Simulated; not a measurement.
# Bands by layer and vacuum level of monolayer TiIN

Wanted: the bands by layer, the work function or ionisation potential, and valence spectra of monolayer TiIN.

Method: DFT, r2SCAN, plane-wave PAW, default files, scalar-relativistic, in the first sound run; inputs show where later runs differ.

## 1. Starting point

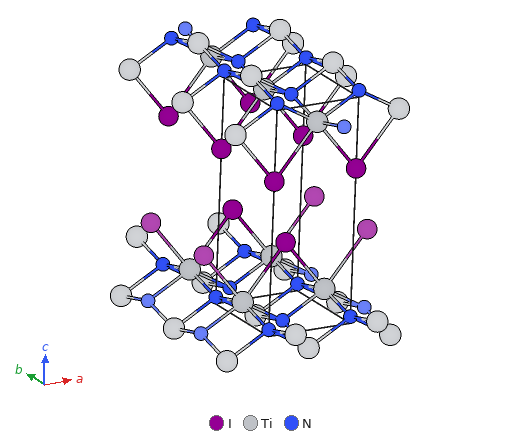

Start, viewed slightly off an axis; iodine purple, titanium light grey, nitrogen blue. 1×2×1 cells are drawn. Some periodic images of atoms are drawn too.

## 2. The crystal that the slab is cut from

The crystal itself, as given and without relaxation, is the reference for what the surface changes.

input.yaml reads:

```yaml
crystal:
  lattice:
    - [3.515, 0.0, 0.0]
    - [0.0, 3.941, 0.0]
    - [0.0, 0.0, 8.955]
  atoms:
    - { symbol: I, position: [0.0, 0.0, 0.685] }
    - { symbol: I, position: [0.5, 0.5, 0.315] }
    - { symbol: Ti, position: [0.5, 0.0, 0.92] }
    - { symbol: Ti, position: [0.0, 0.5, 0.08] }
    - { symbol: "N", position: [0.0, 0.0, 0.03] }
    - { symbol: "N", position: [0.5, 0.5, 0.97] }
kpoints:
  mp_grid: { grid: [8, 8, 4] }
scf:
  occupations: { method: fermi_dirac, width: 0.02 }
  n_extra_bands: 12
hamiltonian:
  xc: r2scan
  pseudopotentials: { kind: paw }
output:
  forces: true
  stress: true
  efg: { contact_densities: true }
  dos:
    projected: true
    de: 0.05
    e_range: [-30, 12]
    nscf_kmesh: { grid: [12, 10, 6] }
```

Started as:

```sh
$ dft run input.yaml --threads 4 --pin off --max-ram 12288MiB --backend cpu --events-out ev --progress --plain --runs-dir out
```

Numbers of over 12 decimals in the logs are rounded to 6 here.

The program printed:

```text
scf.n_extra_bands = 12 over 34 filled bands (N_el = 68.0): the run solves 46 bands
I: output.efg is read without spin–orbit coupling, which moves field gradients at and beside such atoms by some per cent and up to a factor of two; PAW files take it under magnetization.noncollinear and magnetization.spin_orbit
Engine: dft, x86_64-unknown-linux-gnu
Pseudopotentials: kind: paw
Pseudopotential: I, paw, valence charge 17, recommended cutoff 500 eV (meta_gga), I.paw
Pseudopotential: Ti, paw, valence charge 12, recommended cutoff 500 eV (meta_gga), Ti.paw
Pseudopotential: N, paw, valence charge 5, recommended cutoff 500 eV (meta_gga), N.paw
Functional definition: r2SCAN
  parameter k0 = 0.174
  parameter k1 = 0.065
  parameter a1 = 4.9479
  exchange = r2scan_x(k0 = k0, k1 = k1, a1 = a1)
  correlation = r2scan_c
Crystal: 6 atoms, lattice volume = 124.050 Å³
Basis set: ecut = 500 eV, 3139 PW (Γ), exchange–correlation on 108×120×288 points (64 copies of the dense FFT grid, shifted against one another)
Bands: 46, of which v1, the nominal top of the filled ones, is band 34 counted from 1 (33 counted from 0)
Symmetry: 8 space group operations
Space group: Pmmn (ITA 59), of the structure as read, at distance tolerance 5.0e-5 Å
k-points: 75 of 256
Non-local potential: I, projectors of the file, l = 0: 2, l = 1: 2, l = 2: 2, l = 3: 2
Non-local potential: Ti, projectors of the file, l = 0: 3, l = 1: 2, l = 2: 3, l = 3: 1
Non-local potential: N, projectors of the file, l = 0: 2, l = 1: 2, l = 2: 1
PAW form: soft (Blöchl's): semilocal exchange-correlation on the pseudo side does not see the compensation charge
PAW frozen core: I, regenerated for the run's functional (the file was generated under x = pbe(κ = 0.804, μ = 0.219515), c = pbe(β = 0.066725))
PAW frozen core: Ti, regenerated for the run's functional (the file was generated under x = pbe(κ = 0.804, μ = 0.219515), c = pbe(β = 0.066725))
PAW frozen core: N, regenerated for the run's functional (the file was generated under x = pbe(κ = 0.804, μ = 0.219515), c = pbe(β = 0.066725))
PAW one-centre angular grid: I, 590 points (default); XC on 160 Gauss nodes
PAW one-centre angular grid: Ti, 590 points (default); XC on 160 Gauss nodes
PAW one-centre angular grid: N, 302 points (default); XC on 160 Gauss nodes
Initial density: superposition of atomic densities (neutral atoms: chi_scale 0, normalization atom), corrected by the library's trained network
Initial wavefunctions: pseudopotential atomic-orbital guess
Functional: x = r2scan, c = r2scan; τ floored in thin density (d = 2e-4 eV/Å³)
SCF iter   1: F=—  HF=-20842.422107 eV  |F-HF|=—  |Δ(HF+E_count)|=         —  Δρ=1.77e-2  dr2=5.81e-1  dr2_τ=2.90e-1  ethr=1.77e-3  ⟨swp⟩=6.6  Hψ=14588  notcnv=0  defer=7
preconditioner: auto → Resta (q_TF=auto, 2.468 Å⁻¹)  ε∞=4.7  [insulator: Δε(μ)=0.642 eV  Ē_g=9.787 eV  σ=0.020 eV  W_gap=1.00  n_scr=30 (ndim 8)  ℏωp=18.9 eV  f_vac=0.085  D(μ)=0.00/eV (n_scr^D=0)  ε∞_Penn≈4.7]
SCF iter   2: F=—  HF=-20842.490386 eV  |F-HF|=—  |Δ(HF+E_count)|=   6.83e-2  Δρ=1.08e-2  dr2=1.41e-1  dr2_τ=3.29e-2  ethr=8.55e-4  ⟨swp⟩=3.0  Hψ=6258  notcnv=0  defer=349
SCF iter   3: F=—  HF=-20842.472827 eV  |F-HF|=—  |Δ(HF+E_count)|=   1.76e-2  Δρ=2.91e-3  dr2=6.37e-3  dr2_τ=5.87e-4  ethr=2.08e-4  ⟨swp⟩=2.1  Hψ=4871  notcnv=0  defer=349
SCF iter   4: F=—  HF=-20842.474856 eV  |F-HF|=—  |Δ(HF+E_count)|=   2.03e-3  Δρ=1.40e-3  dr2=1.97e-3  dr2_τ=3.43e-4  ethr=9.36e-6  ⟨swp⟩=2.9  Hψ=6000  notcnv=0  defer=349
SCF iter   5: F=—  HF=-20842.474742 eV  |F-HF|=—  |Δ(HF+E_count)|=   1.13e-4  Δρ=3.02e-4  dr2=1.17e-4  dr2_τ=5.70e-6  ethr=2.90e-6  ⟨swp⟩=2.0  Hψ=4678  notcnv=0  defer=349
SCF iter   6: F=—  HF=-20842.474736 eV  |F-HF|=—  |Δ(HF+E_count)|=   6.66e-6  Δρ=8.03e-5  dr2=9.97e-6  dr2_τ=5.50e-7  ethr=1.73e-7  ⟨swp⟩=2.0  Hψ=4160  notcnv=0  defer=349
SCF iter   7: F=—  HF=-20842.474733 eV  |F-HF|=—  |Δ(HF+E_count)|=   2.46e-6  Δρ=1.74e-5  dr2=4.70e-7  dr2_τ=1.40e-8  ethr=1.47e-8  ⟨swp⟩=2.1  Hψ=4830  notcnv=0  defer=349
SCF iter   8: F=-20842.474733 eV  HF=-20842.474733 eV  |F-HF|=3.63e-8  |Δ(HF+E_count)|=   7.66e-8  Δρ=6.16e-6  dr2=6.22e-8  dr2_τ=2.99e-9  ethr=1.47e-10  ⟨swp⟩=12.0  Hψ=15934  notcnv=0
SCF 1 converged in 8 iterations: F = -20842.474733 eV  dr2 = 6.22e-8
  greatest PAW one-centre occupation: 1.000 electrons in one spin orbital (limit 2), on the Ti atom at site 3 (counted from 0), in its partial waves of l = 1
NSCF: frozen V_eff on 168 k-points
SCF converged after 8 iterations
Free energy (F): -20842.474733 eV
Harris-Foulkes:  -20842.474733 eV  (|F-HF|=3.63e-8)
Internal energy: -20842.474732 eV  (E = F + TS)
E sigma→0 (E₀):  -20842.474733 eV
Entropy (-TS):   -0.000001 eV (-0.000 meV/atom)
Fermi energy:    8.555689 eV
--- Per-component energies (eV) ---
  E_band       = -1181.602325
  E_kinetic    = 1188.049907
  E_local      = -7503.458405  (includes V_loc(G=0)·N_el)
  E_nonlocal   = -82.712846
  E_hartree    = 3569.823795
  E_xc         = -550.807496
  E_vxc        = -719.184046  (∫ρ·V_xc dr)
  E_paw        = -12044.766243  (= ΣΔE_a)
  E_vpaw       = -1248.260045  (= ΣTr[D̂ρ^β])
  E_aug_tail   = 0.000170  (compensation charges beyond the density's cutoff)
  E_vtau       = 44.320331  (kinetic-family band-sum trace: ∫τ·v_τ [+ j·A + Jᵃ·Aᵃ] dr)
  E_ewald      = -5418.183676
  E_core_change = -0.419937  (= ΣΔE_core)
  E_smearing   = -0.000001  (= −TS)
  E_closure    = -0.000000  (closes the sum)
  Σ components = -20842.474733   (vs F -20842.474733, Δ=0.00e0)
--- Forces (eV/Å), atoms counted from 1 ---
  atom   1  I      0.00000000     0.00000000    -0.78174446
  atom   2  I     -0.00000000    -0.00000000     0.78174446
  atom   3  Ti    -0.00000000     0.00000000     0.71211595
  atom   4  Ti     0.00000000    -0.00000000    -0.71211595
  atom   5  N     -0.00000000    -0.00000000     0.38127256
  atom   6  N      0.00000000     0.00000000    -0.38127256
  max |Σ_I F_I| component: 1.11e-16 eV/Å
--- Stress (GPa, compression-positive) ---
        3.235768       0.000000      -0.000000
        0.000000      -0.520074       0.000000
       -0.000000       0.000000       5.456251
  P = ⅓ Tr σ = 2.7240 GPa (27.240 kbar)
--- PAW observables at the nuclei: V_zz in 10²¹ V/m², potentials from the cell's mean, atoms counted from 1 ---
  atom   1  I  V_zz =   -20.268925   η = 0.2382   by run symmetry: allowed
            electrostatic potential = -8889.245926 V   contact ρ = 1602959.418188 e/Å³
  atom   2  I  V_zz =   -20.268925   η = 0.2382   by run symmetry: allowed
            electrostatic potential = -8889.245926 V   contact ρ = 1602959.418188 e/Å³
  atom   3  Ti V_zz =    +6.709516   η = 0.1291   by run symmetry: allowed
            electrostatic potential = -2525.647223 V   contact ρ = 56725.468149 e/Å³
  atom   4  Ti V_zz =    +6.709516   η = 0.1291   by run symmetry: allowed
            electrostatic potential = -2525.647223 V   contact ρ = 56725.468149 e/Å³
  atom   5  N  V_zz =    +0.583984   η = 0.1008   by run symmetry: allowed
            electrostatic potential = -515.770228 V   contact ρ = 1412.620733 e/Å³
  atom   6  N  V_zz =    +0.583984   η = 0.1008   by run symmetry: allowed
            electrostatic potential = -515.770228 V   contact ρ = 1412.620733 e/Å³
--- Band table (eV; the first three rows and the last of 75) ---
  k-point 0: bands = [... 30 lower, 7.0283, 7.6229, 7.8485, 8.4017, 8.7368, 10.3674, 10.7322, 10.8092, ... 8 higher]
  k-point 1: bands = [... 30 lower, 7.1505, 7.6966, 7.8304, 8.3168, 8.7368, 10.3912, 10.6674, 10.8091, ... 8 higher]
  k-point 2: bands = [... 30 lower, 7.2286, 7.7970, 7.8095, 8.2054, 8.7368, 10.4150, 10.6115, 10.8091, ... 8 higher]
  k-point 74: bands = [... 30 lower, 6.1596, 6.1596, 6.3935, 6.3935, 9.8485, 9.8485, 10.5179, 10.5179, ... 8 higher]
```

Wall time 23 s (4 threads of Intel Xeon Platinum 8375C at 2.90GHz (Ice Lake), shared host); peak memory 1.3 GiB; 87 s of CPU time.

This step gave:

* free energy: -20842.4747 eV
* Fermi energy: 8.556 eV
* symmetry operations: 8
* pressure: 2.724 GPa
* gap on the k-mesh: 0.3351 eV
* zero of energy: valence-band maximum
* share of occupied states in no projected shell: 0.0058 of the occupied states in the window

This run's widths, added to any smearing of the DOS itself: Gaussian 0.35 eV, Lorentzian 0.05 eV plus 0.05 an eV of depth. The intensity by binding energy, zero at the valence-band maximum; values in % of the maximum within 13 eV:

```
binding energy (eV)  21.2 eV  60 eV  100 eV  1486.7 eV  5414.7 eV
                  0     3.01   1.70    1.72       3.59       2.70
                  2     75.2   41.9    42.2       88.3       66.0
                  4     83.7   85.3    86.5       53.0       37.6
                  6     9.45   10.9    10.7       4.11       2.85
                  8    0.765  0.987    1.12       1.39       1.20
                 10    0.314  0.832    1.18       2.82       2.75
                 12        -   4.44    7.79       37.5       41.2
                 14        -   19.2    29.6       33.0       19.3
                 16        -   5.91    9.17       9.82       4.83
```

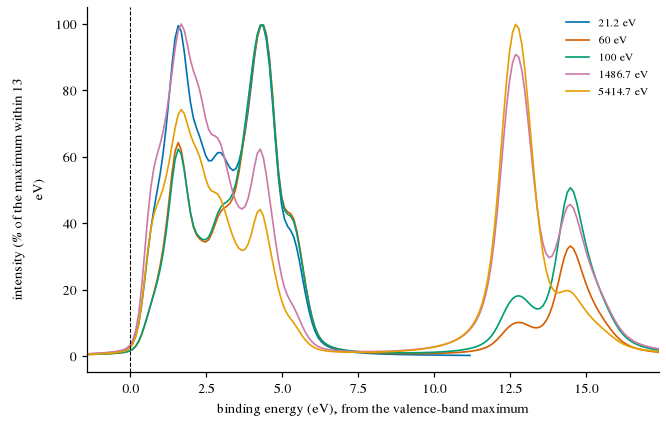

Intensity, plotted against binding energy.

The spectra weight each projected shell by its atomic cross section (Dirac–Hartree–Slater) and angular factor, for linear light with the analyser at 0° from the polarisation. Broadening, on top of any smearing of the DOS itself: a Gaussian of 0.35 eV and a Lorentzian of 0.05 eV plus 0.05 times the binding energy (full widths), Fermi edge at 300 K. Curves are cut 10 eV under the photon energy, above any shell that the free atom's threshold puts out of reach, or at the lower edge of the window: 11.2 eV at 21.2 eV, 17.4 eV at 60 eV, 17.4 eV at 100 eV, 17.4 eV at 1486.7 eV and 17.4 eV at 5414.7 eV. Dipole terms alone, which is rough above 3 keV; no background, satellites or final-state effects.

Share of each shell in the spectrum's area (%), by photon energy:

```
shell  21.2 eV  60 eV  100 eV  1486.7 eV  5414.7 eV
 I 5s      0.0    2.4     4.7       27.6       40.1
 I 5p     46.4    3.1     2.2       54.1       52.7
Ti 4s      0.1    0.5     0.6        1.8        1.6
Ti 3d     10.8   37.5    42.1        2.0        0.1
 N 2s      0.0   13.6    19.6       13.6        5.3
 N 2p     42.6   42.9    30.7        0.8        0.1
```

(Continued in part 2 of 4.)

[Logs are printed without paths, hosts, clocks, repeated set-up lines and the standing remarks that a program may print on its own settings, such as how far it seeks lower states.]

[Hosts, paths, dates, database ids (printed as entryN), source tags and the programs' standing remarks are cut or masked in the printed files.]

[Maps of the electrostatic potential energy from the program leave out the sawtooth potential of an applied field or a dipole correction, so their vacuum need not be flat; work functions include it.]
